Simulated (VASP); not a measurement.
Run report: Rh, band-structure run (part 1 of 2)

Rh (1 atom in the cell), computed with Kohn-Sham DFT of a periodic cell, rev-vdW-DF2, VASP PAW PBE potentials, recommended, no spin polarisation (VASP 6.6.1).

The structure derives from an entry of the Crystallography Open Database.

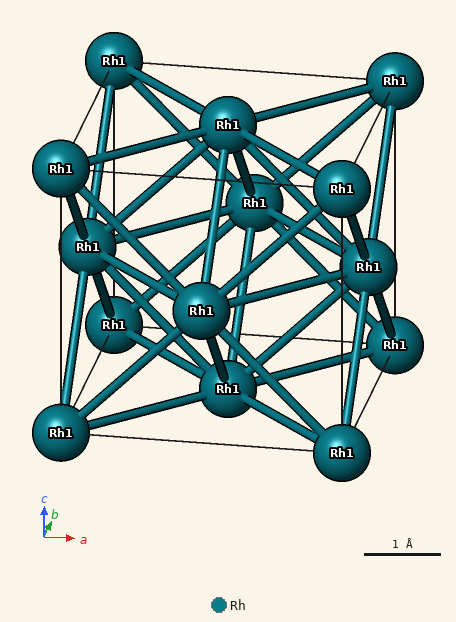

*The input geometry (ball-and-stick view of the cell 4 times as large as that of the calculation, set on its symmetry axes, seen at an oblique angle; atoms are numbered from 1 in the order of the input).*

Near neighbours in the crystal (not all of them lie inside the picture): Rh has 12 Rh at 2.69 Å.

## Key numbers

| quantity | value |
| --- | --- |
| outcome | converged |
| space group (tolerance 0.01 Å) | Fm-3m (225) |
| electrons treated | 15 |
| free energy | −4.4472 eV |
| Fermi energy of the self-consistent step | 11.720 eV |
| gap on the k-point mesh | none (metallic) |
| gap on the band path | 0.00 eV |
| pressure | 0.06 GPa |
| largest force (length of the vector) | under 0.001 eV/Å |
| hardware | 1 thread of Intel Xeon (Granite Rapids), 64 GiB of memory available, shared host |
| wall time | 17 s |
| peak memory | 0.24 GiB |

## INCAR
```
PREC = Accurate
ENCUT = 520
EDIFF = 1E-6
ISMEAR = 1
SIGMA = 0.1
LREAL = False
LASPH = True
NELM = 80
ALGO = Normal
ISIF = 2
LWAVE = False
LCHARG = False
LMAXMIX = 4
GGA = MK
LUSE_VDW = True
AGGAC = 0.0
PARAM1 = 0.1234
PARAM2 = 0.711357
ZAB_VDW = -1.8867
NBANDS = 14
ICORELEVEL = 1
```

## KPOINTS
```
regular mesh
0
Gamma
  16 16 16
```

## KPOINTS_OPT
```
explicit points
106
Reciprocal
 0.0000000000  0.0000000000  0.0000000000 1
 0.0555555556  0.0000000000  0.0555555556 1
 0.1111111111  0.0000000000  0.1111111111 1
 0.1666666667  0.0000000000  0.1666666667 1
 0.2222222222  0.0000000000  0.2222222222 1
 0.2777777778  0.0000000000  0.2777777778 1
 0.3333333333  0.0000000000  0.3333333333 1
 0.3888888889  0.0000000000  0.3888888889 1
 0.4444444444  0.0000000000  0.4444444444 1
 0.5000000000  0.0000000000  0.5000000000 1
 0.5000000000  0.0000000000  0.5000000000 1
 0.5000000000  0.0277777778  0.5277777778 1
 0.5000000000  0.0555555556  0.5555555556 1
 0.5000000000  0.0833333333  0.5833333333 1
 0.5000000000  0.1111111111  0.6111111111 1
 0.5000000000  0.1388888889  0.6388888889 1
 0.5000000000  0.1666666667  0.6666666667 1
 0.5000000000  0.1944444444  0.6944444444 1
 0.5000000000  0.2222222222  0.7222222222 1
 0.5000000000  0.2500000000  0.7500000000 1
 0.5000000000  0.2500000000  0.7500000000 1
 0.4861111111  0.2638888889  0.7500000000 1
 0.4722222222  0.2777777778  0.7500000000 1
 0.4583333333  0.2916666667  0.7500000000 1
 0.4444444444  0.3055555556  0.7500000000 1
 0.4305555556  0.3194444444  0.7500000000 1
 0.4166666667  0.3333333333  0.7500000000 1
 0.4027777778  0.3472222222  0.7500000000 1
 0.3888888889  0.3611111111  0.7500000000 1
 0.3750000000  0.3750000000  0.7500000000 1
 0.3750000000  0.3750000000  0.7500000000 1
 0.3333333333  0.3333333333  0.6666666667 1
 0.2916666667  0.2916666667  0.5833333333 1
 0.2500000000  0.2500000000  0.5000000000 1
 0.2083333333  0.2083333333  0.4166666667 1
 0.1666666667  0.1666666667  0.3333333333 1
 0.1250000000  0.1250000000  0.2500000000 1
 0.0833333333  0.0833333333  0.1666666667 1
 0.0416666667  0.0416666667  0.0833333333 1
 0.0000000000  0.0000000000  0.0000000000 1
 0.0000000000  0.0000000000  0.0000000000 1
 0.0555555556  0.0555555556  0.0555555556 1
 0.1111111111  0.1111111111  0.1111111111 1
 0.1666666667  0.1666666667  0.1666666667 1
 0.2222222222  0.2222222222  0.2222222222 1
 0.2777777778  0.2777777778  0.2777777778 1
 0.3333333333  0.3333333333  0.3333333333 1
 0.3888888889  0.3888888889  0.3888888889 1
 0.4444444444  0.4444444444  0.4444444444 1
 0.5000000000  0.5000000000  0.5000000000 1
 0.5000000000  0.5000000000  0.5000000000 1
 0.5138888889  0.4722222222  0.5138888889 1
 0.5277777778  0.4444444444  0.5277777778 1
 0.5416666667  0.4166666667  0.5416666667 1
 0.5555555556  0.3888888889  0.5555555556 1
 0.5694444444  0.3611111111  0.5694444444 1
 0.5833333333  0.3333333333  0.5833333333 1
 0.5972222222  0.3055555556  0.5972222222 1
 0.6111111111  0.2777777778  0.6111111111 1
 0.6250000000  0.2500000000  0.6250000000 1
 0.6250000000  0.2500000000  0.6250000000 1
 0.6111111111  0.2500000000  0.6388888889 1
 0.5972222222  0.2500000000  0.6527777778 1
 0.5833333333  0.2500000000  0.6666666667 1
 0.5694444444  0.2500000000  0.6805555556 1
 0.5555555556  0.2500000000  0.6944444444 1
 0.5416666667  0.2500000000  0.7083333333 1
 0.5277777778  0.2500000000  0.7222222222 1
 0.5138888889  0.2500000000  0.7361111111 1
 0.5000000000  0.2500000000  0.7500000000 1
 0.5000000000  0.2500000000  0.7500000000 1
 0.5000000000  0.2777777778  0.7222222222 1
 0.5000000000  0.3055555556  0.6944444444 1
 0.5000000000  0.3333333333  0.6666666667 1
 0.5000000000  0.3611111111  0.6388888889 1
 0.5000000000  0.3888888889  0.6111111111 1
 0.5000000000  0.4166666667  0.5833333333 1
 0.5000000000  0.4444444444  0.5555555556 1
 0.5000000000  0.4722222222  0.5277777778 1
 0.5000000000  0.5000000000  0.5000000000 1
 0.5000000000  0.5000000000  0.5000000000 1
 0.4861111111  0.4861111111  0.5277777778 1
 0.4722222222  0.4722222222  0.5555555556 1
 0.4583333333  0.4583333333  0.5833333333 1
 0.4444444444  0.4444444444  0.6111111111 1
 0.4305555556  0.4305555556  0.6388888889 1
 0.4166666667  0.4166666667  0.6666666667 1
 0.4027777778  0.4027777778  0.6944444444 1
 0.3888888889  0.3888888889  0.7222222222 1
 0.3750000000  0.3750000000  0.7500000000 1
 0.6250000000  0.2500000000  0.6250000000 1
 0.6111111111  0.2222222222  0.6111111111 1
 0.5972222222  0.1944444444  0.5972222222 1
 0.5833333333  0.1666666667  0.5833333333 1
 0.5694444444  0.1388888889  0.5694444444 1
 0.5555555556  0.1111111111  0.5555555556 1
 0.5416666667  0.0833333333  0.5416666667 1
 0.5277777778  0.0555555556  0.5277777778 1
 0.5138888889  0.0277777778  0.5138888889 1
 0.5000000000  0.0000000000  0.5000000000 1
 0.0000000000  0.0000000000  0.0000000000 1
 0.3750000000  0.3750000000  0.7500000000 1
 0.5000000000  0.5000000000  0.5000000000 1
 0.6250000000  0.2500000000  0.6250000000 1
 0.5000000000  0.2500000000  0.7500000000 1
 0.5000000000  0.0000000000  0.5000000000 1
```

## POSCAR
```
Rh                                      
1.0
    0.0000000000      1.9031417901      1.9031417901
    1.9031417901      0.0000000000      1.9031417901
    1.9031417901      1.9031417901      0.0000000000
  Rh            
     1
Direct
     0.0000000000000000    0.0000000000000000    0.0000000000000000
```

Launch command:
```bash
cat potpaw_PBE.64/Rh_pv/POTCAR > POTCAR
mpirun -np 1 vasp_std > vasp.out
```

## OSZICAR
```
N       E                     dE             d eps       ncg     rms          rms(c)
DAV:   1     0.122380461471E+03    0.12238E+03   -0.87850E+03  4094   0.115E+03
DAV:   2    -0.342821234522E+01   -0.12581E+03   -0.12035E+03  4474   0.340E+02
DAV:   3    -0.496231303880E+01   -0.15341E+01   -0.15294E+01  4858   0.411E+01
DAV:   4    -0.496806614909E+01   -0.57531E-02   -0.57526E-02  4666   0.257E+00
DAV:   5    -0.496811715819E+01   -0.51009E-04   -0.51010E-04  4792   0.214E-01    0.103E+01
DAV:   6    -0.446908107636E+01    0.49904E+00   -0.86189E-01  4312   0.127E+01    0.347E+00
DAV:   7    -0.445143702512E+01    0.17644E-01   -0.15258E-02  4666   0.151E+00    0.165E+00
DAV:   8    -0.444733152449E+01    0.41055E-02   -0.33919E-03  4294   0.785E-01    0.165E-01
DAV:   9    -0.444722629050E+01    0.10523E-03   -0.86476E-05  4312   0.126E-01    0.223E-02
DAV:  10    -0.444723260897E+01   -0.63185E-05   -0.34471E-06  4534   0.218E-02    0.217E-03
DAV:  11    -0.444723269860E+01   -0.89625E-07   -0.18088E-07  2156   0.578E-03
   1 F= -.44472327E+01 E0= -.44471390E+01  d E =-.281115E-03
       N       E                     dE             ncg
DAV:   1    -0.475996719399E+03   -0.71308E+05     2974
DAV:   2    -0.135002856832E+05   -0.13024E+05     3430
DAV:   3    -0.136540373361E+05   -0.15375E+03     3328
DAV:   4    -0.136546094917E+05   -0.57216E+00     3322
DAV:   5    -0.136546149260E+05   -0.54343E-02     3394
DAV:   6    -0.136546150061E+05   -0.80090E-04     3412
DAV:   7    -0.136546150073E+05   -0.11881E-05     2534
DAV:   8    -0.136546150074E+05   -0.14631E-06     1850
```

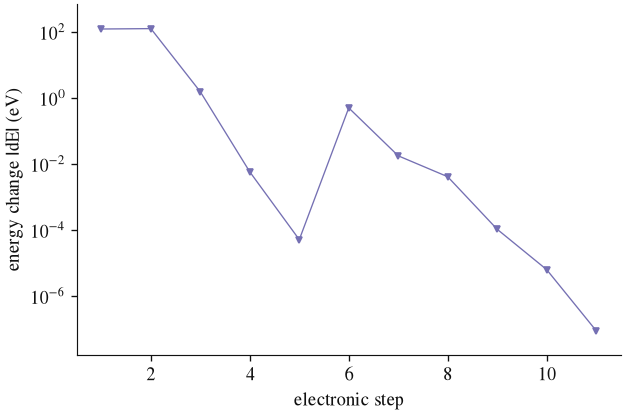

*Convergence of the self-consistent field: energy change |dE| against the electronic step.*

It takes 11 electronic steps. The density is held fixed in the first few steps, and dE rises again when its update begins.

## Parts of OUTCAR
```
PREC = Accurate
   ENCUT = 520
   EDIFF = 1E-6
   ISMEAR = 1
   LREAL = False
   LASPH = True
   NELM = 80
   ISIF = 2
   GGA = MK

 ion  position               nearest neighbor table
   1  0.000  0.000  0.000-

  LATTYP: Found a face centered cubic cell.
 ALAT       =     3.8062835802

  Lattice vectors:

 A1 = (   0.0000000000,   1.9031417901,   1.9031417901)
 A2 = (   1.9031417901,   0.0000000000,   1.9031417901)
 A3 = (   1.9031417901,   1.9031417901,   0.0000000000)

Analysis of symmetry for initial positions (statically):
=====================================================================
 Subroutine PRICEL returns:
 Original cell was already a primitive cell.

 Routine SETGRP: Setting up the symmetry group for a
 face centered cubic supercell.

 Subroutine GETGRP returns: Found 48 space group operations
 (whereof 48 operations were pure point group operations)
 out of a pool of 48 trial point group operations.

The static configuration has the point symmetry O_h .

Analysis of symmetry for dynamics (positions and initial velocities):
=====================================================================
 Subroutine PRICEL returns:
 Original cell was already a primitive cell.

 Routine SETGRP: Setting up the symmetry group for a
 face centered cubic supercell.

 Subroutine GETGRP returns: Found 48 space group operations
 (whereof 48 operations were pure point group operations)
 out of a pool of 48 trial point group operations.

The dynamic configuration has the point symmetry O_h .

 Subroutine INISYM returns: Found 48 space group operations
 (whereof 48 operations are pure point group operations),
 and found     1 'primitive' translations

----------------------------------------------------------------------------------------

                                     Primitive cell

  volume of cell :      13.7862

  direct lattice vectors                    reciprocal lattice vectors
     0.000000000  1.903141790  1.903141790    -0.262723462  0.262723462  0.262723462
     1.903141790  0.000000000  1.903141790     0.262723462 -0.262723462  0.262723462
     1.903141790  1.903141790  0.000000000     0.262723462  0.262723462 -0.262723462

  length of vectors
     2.691448931  2.691448931  2.691448931     0.455050385  0.455050385  0.455050385

  position of ions in fractional coordinates (direct lattice)
     0.000000000  0.000000000  0.000000000

  ion indices of the primitive-cell ions
   primitive index   ion index
                 1           1

----------------------------------------------------------------------------------------

 KPOINTS: regular mesh

Automatic generation of k-mesh.
 Grid dimensions read from file:
 generate k-points for:   16   16   16

 Generating k-lattice:

  Cartesian coordinates                     Fractional coordinates (reciprocal lattice)
    -0.016420216  0.016420216  0.016420216     0.062500000  0.000000000  0.000000000
     0.016420216 -0.016420216  0.016420216     0.000000000  0.062500000  0.000000000
     0.016420216  0.016420216 -0.016420216     0.000000000  0.000000000  0.062500000

  Length of vectors
     0.028440649  0.028440649  0.028440649

  Shift w.r.t. Gamma in fractional coordinates (k-lattice)
     0.000000000  0.000000000  0.000000000

 Subroutine IBZKPT returns following result:
 ===========================================

 Found    145 irreducible k-points:
```
